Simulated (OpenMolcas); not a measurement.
# Ir⁵⁺ among point charges: CASSCF and CASPT2 levels and susceptibility

Aim: the splitting of the states of Ir⁵⁺ in the field of 4 point charges, its lowest levels with spin-orbit coupling and its magnetic susceptibility.

Method: state-averaged CASSCF and CASPT2, spin-orbit coupling by RASSI with atomic mean-field integrals. Code: OpenMolcas 26.06.

### 1 The atom as given

| Item | Value |
| --- | --- |
| Species | Ir⁵⁺ (iridium, Z = 77, 72 electrons) |
| Basis | ANO-RCC-VDZP [7s6p4d2f], 59 functions |
| Scalar Hamiltonian | DKH2, point nucleus |
| Inactive shells | 1s 2s 2p 3s 3p 3d 4s 4p 4d 4f 5s 5p |
| Active space | 4 electrons in 5 orbitals (5d) |
| Some configurations of this space | 5d4 |
| Orbitals | optimised for each spin and parity, averaged over all roots |

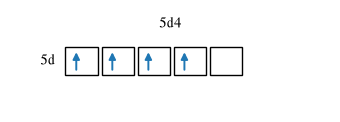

Occupation of the outer shells (arrows by Hund's rule).

The ion sits among 4 point charges of -1 e arranged as a tetrahedron (Td), 2.16 Å from the ion.

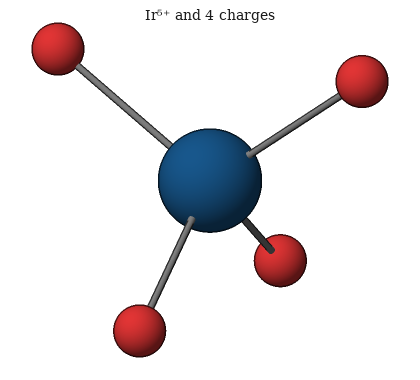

The ion and the point charges (red).

Each step is its own input file, run in one work folder so that later steps find the files of earlier ones. Labels, J, g values, rates, χT and fits are worked out afterwards by a script from the matrices that RASSI stores.

### 2 Basis and integrals

The input, a.inp:

```
&GATEWAY
Coord
1

Ir 0.0 0.0 0.0
Basis=ANO-RCC-VDZP
Group=NoSym
NoMove
AngMom=0.0 0.0 0.0
AMFI
XField
4 Angstrom 0
1.247077 1.247077 1.247077 -1.000000
1.247077 -1.247077 -1.247077 -1.000000
-1.247077 1.247077 -1.247077 -1.000000
-1.247077 -1.247077 1.247077 -1.000000
&SEWARD
```

Launch:

```console
OMP_NUM_THREADS=1 MOLCAS_MEM=1689 MOLCAS_PROJECT=a pymolcas a.inp > a.log
```

The log of the run:

```text
Basis set label: IR.ANO-RCC...7S6P4D2F.

      Electronic valence basis set:
      ------------------
      Associated Effective Charge  77.000000 au
      Associated Actual Charge     77.000000 au
      Nuclear Model: Point charge

      Shell  nPrim  nBasis  Cartesian Spherical Contaminant
         s      24       7        X
         p      21       6        X
         d      15       4                 X
         f      11       2                 X
                  Relativistic Douglas-Kroll-Hess integrals:
                    - DKH order of Hamiltonian: 2
                    - DKH order of Properties : 0
                  Atomic mean-field integrals
```

### 3 Reference wave functions, quintets, 5 roots

The input, a.inp:

```
&RASSCF
FileOrb=start.orb
Symmetry=1
Spin=5
nActEl=4 0 0
Inactive=34
Ras2=5
CIRoot=5 5 1
SDav=5
CIMx=300
Iter=120 100
PrWF=0.3
OrbListing=Nothing
MaxOrb=0
>>> COPY $Project.JobIph JOB001
```

Launch:

```console
OMP_NUM_THREADS=1 MOLCAS_MEM=1689 MOLCAS_PROJECT=a pymolcas a.inp > a.log
```

start.orb holds the contracted functions of the basis, ordered by shell, or the orbitals of the step before.

The log of the run (excerpt; [...] marks lines left out):

```text
[...]
      Number of active orbitals                  5
[...]
      Spin quantum number                      2.0
[...]
      Active orbitals                            5
[...]
      Number of CSFs                             5
      Number of root(s) required                 5
[...]
      Convergence after  7 iterations
[...]
      Natural orbitals and occupation numbers for root  1
      sym 1:   1.000000   1.000000   1.000000   0.000000   1.000000
      Natural orbitals and occupation numbers for root  2
      sym 1:  -0.000000   1.000000   1.000000   1.000000   1.000000
      Natural orbitals and occupation numbers for root  3
      sym 1:   1.000000  -0.000000   1.000000   1.000000   1.000000
::    RASSCF root number  1 Total energy: -17810.07003093
::    RASSCF root number  2 Total energy: -17810.07003093
::    RASSCF root number  3 Total energy: -17810.07003093
::    RASSCF root number  4 Total energy: -17810.06475341
::    RASSCF root number  5 Total energy: -17810.06475341
```

### 4 CASSCF: triplets, 45 roots

The input, a.inp:

```
&RASSCF
FileOrb=start.orb
Symmetry=1
Spin=3
nActEl=4 0 0
Inactive=34
Ras2=5
CIRoot=45 45 1
SDav=45
CIMx=300
Iter=120 100
PrWF=0.3
OrbListing=Nothing
MaxOrb=0
>>> COPY $Project.JobIph JOB002
```

The log of the run (excerpt; [...] marks lines left out):

```text
[...]
      Number of active orbitals                  5
[...]
      Spin quantum number                      1.0
[...]
      Active orbitals                            5
[...]
      Number of CSFs                            45
      Number of root(s) required                45
[...]
      Convergence after  7 iterations
[...]
      Natural orbitals and occupation numbers for root  1
      sym 1:   0.417199   0.439379   1.442568   1.007418   0.693437
      Natural orbitals and occupation numbers for root  2
      sym 1:   0.417215   0.683369   0.448153   1.425389   1.025874
      Natural orbitals and occupation numbers for root  3
      sym 1:   0.433497   0.418387   0.698865   1.452614   0.996637
::    RASSCF root number  1 Total energy: -17809.98308537
::    RASSCF root number  2 Total energy: -17809.98308537
::    RASSCF root number  3 Total energy: -17809.98308537
[...]
::    RASSCF root number 27 Total energy: -17809.95500421
::    RASSCF root number 28 Total energy: -17809.95500421
::    RASSCF root number 29 Total energy: -17809.95500421
::    RASSCF root number 30 Total energy: -17809.95458685
```

### 5 CASSCF: singlets, 50 roots

The input, a.inp:

```
&RASSCF
FileOrb=start.orb
Symmetry=1
Spin=1
nActEl=4 0 0
Inactive=34
Ras2=5
CIRoot=50 50 1
SDav=50
CIMx=300
Iter=120 100
PrWF=0.3
OrbListing=Nothing
MaxOrb=0
>>> COPY $Project.JobIph JOB003
```

The log of the run (excerpt; [...] marks lines left out):

```text
[...]
      Number of active orbitals                  5
[...]
      Spin quantum number                      0.0
[...]
      Active orbitals                            5
[...]
      Number of CSFs                            50
      Number of root(s) required                50
[...]
      Convergence after  7 iterations
[...]
      Natural orbitals and occupation numbers for root  1
      sym 1:   0.211728   1.682407   0.211728   1.682407   0.211728
      Natural orbitals and occupation numbers for root  2
      sym 1:   0.127040   1.466426   0.435371   1.219865   0.751298
      Natural orbitals and occupation numbers for root  3
      sym 1:   0.116948   1.406838   0.677937   0.518235   1.280042
::    RASSCF root number  1 Total energy: -17809.94259407
::    RASSCF root number  2 Total energy: -17809.93996569
::    RASSCF root number  3 Total energy: -17809.93996569
[...]
::    RASSCF root number 27 Total energy: -17809.89179915
::    RASSCF root number 28 Total energy: -17809.89179915
::    RASSCF root number 29 Total energy: -17809.87222140
::    RASSCF root number 30 Total energy: -17809.87114501
```

### 6 RASSI: spin-orbit coupling between the states

The input, a.inp:

```
&RASSI
NrOfJobIphs=3 5 45 50
1 2 3 4 5
1 2 3 4 5 6 7 8 9 10 11 12 13 14 15 16 17 18 19 20 21 22 23 24 25 26 27
28 29 30 31 32 33 34 35 36 37 38 39 40 41 42 43 44 45
1 2 3 4 5 6 7 8 9 10 11 12 13 14 15 16 17 18 19 20 21 22 23 24 25 26 27
28 29 30 31 32 33 34 35 36 37 38 39 40 41 42 43 44 45 46 47 48 49 50
IphNames
JOB001
JOB002
JOB003
EJob
SpinOrbit
DIPRint=1.0
SOCoupling=1000.0
Subsets=2
Property=9
'ANGMOM' 1 'ANGMOM' 2 'ANGMOM' 3 'MLTPL  1' 1 'MLTPL  1' 2 'MLTPL  1' 3
'AMFI' 1 'AMFI' 2 'AMFI' 3
SOProperty=3
'ANGMOM' 1 'ANGMOM' 2 'ANGMOM' 3
```

Launch:

```console
OMP_NUM_THREADS=1 MOLCAS_MEM=1689 MOLCAS_PROJECT=a pymolcas a.inp > a.log
```

The log of the run:

```text
SPIN-FREE ENERGIES:
  (Shifted by EMIN (a.u.) =     -17810.0700309259)

 SF State       Relative EMIN(au)   Rel lowest level(eV)    D:o, cm**(-1)      L_eff

     1             0.0000000000        0.0000000000              0.0000         2.0
     2             0.0000000000        0.0000000000              0.0000         2.0
     3             0.0000000000        0.0000000000              0.0000         2.0
     4             0.0052775140        0.1436084728           1158.2804         2.0
     5             0.0052775140        0.1436084728           1158.2804         2.0
     6             0.0869455528        2.3659090209          19082.3432         4.8
     7             0.0869455528        2.3659090209          19082.3432         4.8
     8             0.0869455528        2.3659090209          19082.3432         4.8
     9             0.0887205639        2.4142095322          19471.9131         4.9
    10             0.0887205639        2.4142095322          19471.9131         4.9
    11             0.0887205639        2.4142095322          19471.9131         4.9
    12             0.0919003933        2.5007370979          20169.8049         4.8
    13             0.0919003933        2.5007370979          20169.8049         4.8
    14             0.0919003933        2.5007370979          20169.8049         4.8
    15             0.0926697081        2.5216712210          20338.6500         5.0
    16             0.0926697081        2.5216712210          20338.6500         5.0
    17             0.1008063859        2.7430815023          22124.4444         2.2
    18             0.1008063859        2.7430815023          22124.4444         2.2
    19             0.1008063859        2.7430815023          22124.4444         2.2
    20             0.1038642993        2.8262915648          22795.5788         3.2
    21             0.1038642993        2.8262915648          22795.5788         3.2
    22             0.1038642993        2.8262915648          22795.5788         3.2
    23             0.1051885621        2.8623265922          23086.2209         3.0
    24             0.1051885621        2.8623265922          23086.2209         3.0
    25             0.1051885621        2.8623265922          23086.2209         3.0
    26             0.1061967615        2.8897610964          23307.4951         3.0
    27             0.1097219336        2.9856859153          24081.1809         3.9
    28             0.1097219336        2.9856859153          24081.1809         3.9
    29             0.1097219336        2.9856859153          24081.1809         3.9
    30             0.1125409285        3.0623946741          24699.8788         4.0
    31             0.1125409285        3.0623946741          24699.8788         4.0
    32             0.1150267158        3.1300363936          25245.4461         3.8
    33             0.1150267158        3.1300363936          25245.4461         3.8
    34             0.1150267158        3.1300363936          25245.4461         3.8
    35             0.1154440774        3.1413933789          25337.0463         4.0
    51             0.1274368595        3.4677336071          27969.1578         5.6
    52             0.1300652360        3.5392553743          28546.0197         5.8
    53             0.1300652360        3.5392553743          28546.0197         5.8
    54             0.1300652360        3.5392553743          28546.0197         5.8
    55             0.1325629057        3.6072204276          29094.1949         6.0
Eigenvalues of complex Hamiltonian:
   -----------------------------------
  (Shifted by EMIN (a.u.) =     -17810.0700309259)

 SO State       Relative EMIN(au)   Rel lowest level(eV)    D:o, cm**(-1)     J-value

     1            -0.0766291958        0.0000000000              0.0000         0.0
     2            -0.0516702824        0.6791666342           5477.8483         0.9
     3            -0.0516702824        0.6791666342           5477.8483         0.7
     4            -0.0516702824        0.6791666343           5477.8483         0.8
     5            -0.0303198244        1.2601421921          10163.7322         1.3
     6            -0.0303198244        1.2601421921          10163.7322         1.7
     7            -0.0303198244        1.2601421921          10163.7322         1.7
     8            -0.0286500082        1.3055802068          10530.2145         2.0
     9            -0.0286500082        1.3055802068          10530.2145         1.1
    10            -0.0134695239        1.7186622287          13861.9457         2.0
    11            -0.0134695239        1.7186622287          13861.9457         2.8
    12            -0.0134695239        1.7186622287          13861.9457         2.3
    13            -0.0116971933        1.7668898006          14250.9273         2.4
    14            -0.0116971933        1.7668898006          14250.9273         2.4
    15            -0.0116971933        1.7668898006          14250.9273         2.4
    16            -0.0095043198        1.8265609275          14732.2074         2.4
    17            -0.0008202317        2.0628670047          16638.1445         3.1
    18            -0.0008202317        2.0628670047          16638.1445         3.0
    19            -0.0008202317        2.0628670047          16638.1445         3.4
    20            -0.0004185429        2.0737975125          16726.3050         3.5
    21            -0.0004185429        2.0737975124          16726.3050         2.8
    22            -0.0002156620        2.0793181830          16770.8322         1.6
    23            -0.0002156620        2.0793181830          16770.8322         3.8
    24            -0.0002156620        2.0793181830          16770.8322         3.8
    25            -0.0001064308        2.0822905154          16794.8056         3.2
    26             0.0339094943        3.0079109918          24260.4383         1.3
    27             0.0421275784        3.2315364526          26064.0992         3.4
    28             0.0421275784        3.2315364525          26064.0992         3.8
    29             0.0421275784        3.2315364525          26064.0992         2.2
    30             0.0423756433        3.2382866441          26118.5432         3.5
    31             0.0423756433        3.2382866440          26118.5432         2.8
    32             0.0435641918        3.2706286948          26379.3994         2.8
    33             0.0439759354        3.2818328086          26469.7667         3.2
    34             0.0439759354        3.2818328086          26469.7667         3.2
    35             0.0439759354        3.2818328087          26469.7667         3.1
    36             0.0625481071        3.7872073478          30545.8873         2.4
    37             0.0654012086        3.8648441937          31172.0707         2.5
    38             0.0654012086        3.8648441938          31172.0707         2.5
    39             0.0654012086        3.8648441937          31172.0707         2.5
    40             0.0671944900        3.9136418668          31565.6504         2.4
    41             0.0671944900        3.9136418667          31565.6504         2.4
Weights of the five most important spin-orbit-free states for each spin-orbit state.

 SO State  Total energy (au)           Spin-free states, spin, and weights
 -------------------------------------------------------------------------------------------------------
    1        -0.076629       3 2.0  0.1393    1 2.0  0.1393    2 2.0  0.1393    5 2.0  0.1192    4 2.0  0.1192
    2        -0.051670       3 2.0  0.3055    4 2.0  0.2121    1 2.0  0.1761    5 2.0  0.0865    2 2.0  0.0694
    3        -0.051670       1 2.0  0.2366    5 2.0  0.2137    2 2.0  0.1987    3 2.0  0.1158    4 2.0  0.0849
    4        -0.051670       2 2.0  0.2829    4 2.0  0.1510    5 2.0  0.1477    1 2.0  0.1383    3 2.0  0.1298
    5        -0.030320       2 2.0  0.2751    3 2.0  0.2364    1 2.0  0.2207    5 2.0  0.1344    4 2.0  0.0506
    6        -0.030320       3 2.0  0.2531    1 2.0  0.2527    2 2.0  0.2264    4 2.0  0.1139    5 2.0  0.0711
    7        -0.030320       1 2.0  0.2588    3 2.0  0.2427    2 2.0  0.2307    4 2.0  0.1130    5 2.0  0.0720
    8        -0.028650       5 2.0  0.2300    4 2.0  0.2300    3 2.0  0.2033    2 2.0  0.1697    1 2.0  0.0860
    9        -0.028650       5 2.0  0.2300    4 2.0  0.2300    1 2.0  0.2200    2 2.0  0.1363    3 2.0  0.1027
   10        -0.013470       3 2.0  0.3297    2 2.0  0.3018    1 2.0  0.1743    5 2.0  0.0521    4 2.0  0.0175
   11        -0.013470       2 2.0  0.3894    1 2.0  0.3340    3 2.0  0.0824    4 2.0  0.0569   21 1.0  0.0146
   12        -0.013470       3 2.0  0.3937    1 2.0  0.2975    2 2.0  0.1146    5 2.0  0.0396    4 2.0  0.0299
```

Time for these steps: 27 s (1 thread, shared host).

States without spin-orbit coupling:

```
state  degeneracy  E (cm-1)  free-ion L (%)
  5T2           3         0         D (100)
   5E           2      1158         D (100)
  3T1           3     19082          H (93)
  3T2           3     19472          H (97)
  3T1           3     20170          H (88)
   3E           2     20339          H (99)
  3T1           3     22124          P (68)
  3T2           3     22796          F (83)
  3T1           3     23086          F (63)
  3A2           1     23307         F (100)
  3T2           3     24081          G (86)
   3E           2     24700          G (99)
  3T1           3     25245          G (87)
  3A1           1     25337         G (100)
  1A1           1     27969          I (76)
  1T1           3     28546          I (87)
  1T2           3     29094          I (99)
  1A2           1     30064         I (100)
   1E           2     30107          I (81)
  1T2           3     30219          I (96)
  1A1           1     30863          G (73)
  3T2           3     30908         D (100)
  1T1           3     31241          G (87)
   1E           2     31557          G (81)
```

With spin-orbit coupling:

```
E (cm-1)  Degeneracy  Label  2S+1
     0.0           1     A1     5
    5478           3     T1     5
   10164           3     T2     5
   10530           2      E     5
   13862           3     T1     5
   14251           3     T2     5
   14732           1     A2     5
   16638           3     T2     5
   16726           2      E     5
   16771           3     T1     5
   16795           1     A1     5
   24260           1     A1     3
   26064           3     T1     3
   26119           2      E     3
   26379           1     A1     3
   26470           3     T2     3
   30546           1     A2     3
   31172           3     T2     3
   31566           3     T1     3
   32284           3     T2     3
   32337           3     T1     3
   32431           2      E     3
   32905           3     T1     3
   33115           3     T2     3
```

The table of states holds 24 of 43 computed; the rest, higher up, is left out.

Powder χT (cm³ K/mol): 0.00 at 2 K, 0.00 at 5 K, 0.00 at 10 K, 0.00 at 20 K, 0.01 at 50 K, 0.01 at 100 K, 0.02 at 150 K, 0.03 at 200 K, 0.04 at 250 K, 0.04 at 300 K.

A ligand-field fit to the states below 45000 cm-1 gives 10Dq = -1198 cm-1, B = 938 cm-1 and C = 3912 cm-1 (C/B = 4.17), with a deviation of 17 cm-1.

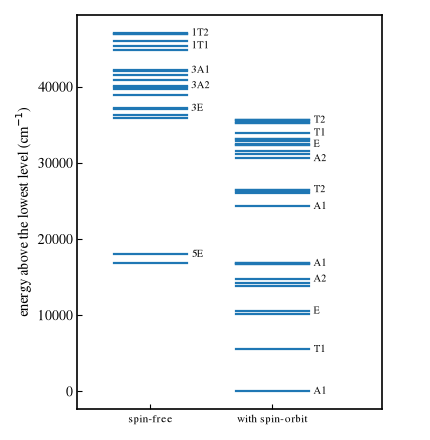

The states in the field without (left) and with (right) spin-orbit coupling.

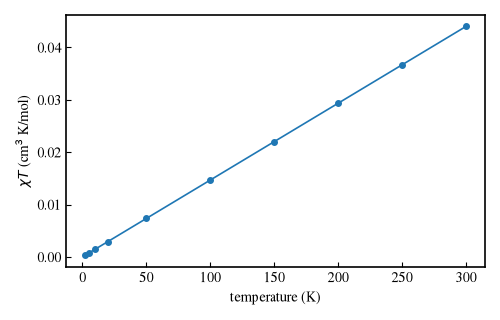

χT against temperature.

Orbitals of the lowest block (energies include the constant potential of the surroundings):

```
shell     space  energy (hartree)  mean occupation  ⟨r²⟩ (bohr²)
   1s  inactive        -2807.6252            2.000      0.000388
   2s  inactive         -498.0806            2.000       0.00633
   2p  inactive         -434.9484            6.000       0.00529
   3s  inactive         -119.9847            2.000        0.0413
   3p  inactive         -101.0799            6.000        0.0421
   3d  inactive          -79.2601           10.000        0.0352
   4s  inactive          -27.9604            2.000         0.203
   4p  inactive          -21.6143            6.000         0.229
   4d  inactive          -13.4641           10.000         0.264
   4f  inactive           -4.4027           14.000         0.339
   5s  inactive           -5.5528            2.000          1.09
   5p  inactive           -3.7439            6.000          1.38
   5d      RAS2                              4.000          2.31
```

(Continued in part 2 of 2.)

Time and hardware: of two timed runs behind this, the shorter took 23 s of wall time and the longer 27 s, on one thread (processor not recorded).
